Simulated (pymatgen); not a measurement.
# X-ray and neutron powder patterns of Ba₄As₂O

Ba₄As₂O, tetragonal, space group I4/mmm (No. 139), with a = 5.202 Å and c = 17.404 Å (computed by DFT). Both patterns were computed from this one structure by kinematic theory, for Cu Kα radiation (1.5418 Å) and neutrons of 1.909 Å (nuclear scattering alone). The axis d doesn’t depend on the wavelength, so lines of the same planes stand at the same place.

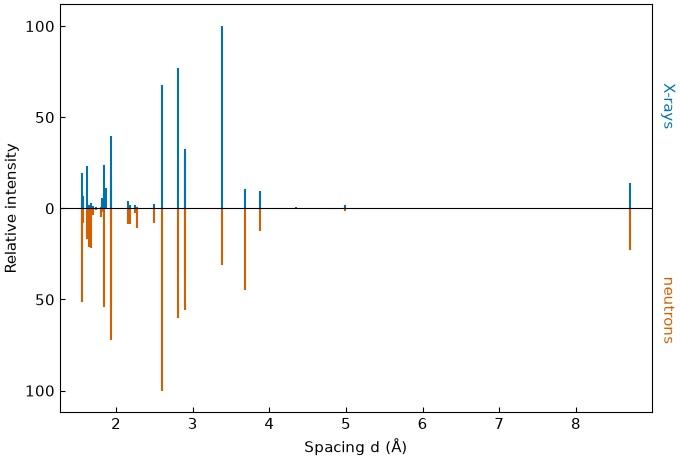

In the range that both cover, (112) (d = 3.388 Å) is the strongest line with X-rays and (200) (d = 2.601 Å) with neutrons. (215) goes from 17 % with X-rays to 54 % with neutrons. (112) goes from 100 % with X-rays to 31 % with neutrons. X-rays scatter from electrons, so Ba with 56 of them outweighs O with 8, and the atoms' scattering falls off towards small d. Neutrons scatter from nuclei, without such a fall-off, and with scattering lengths that have nothing to do with the number of electrons: 5.1 fm for Ba, 6.6 fm for As and 5.8 fm for O. Both patterns are scaled to their strongest line in the range shown; lines under about 0.5 % are missing. The run says nothing on whether this crystal structure is the stable one.

What the underlying runs cost (pymatgen, Ba4As2O), all on 1 thread of Arm Neoverse V2, shared host:

| run | wall time |
| --- | --- |
| X-ray powder pattern | 1.3 s |
| neutron powder pattern | 1.3 s |
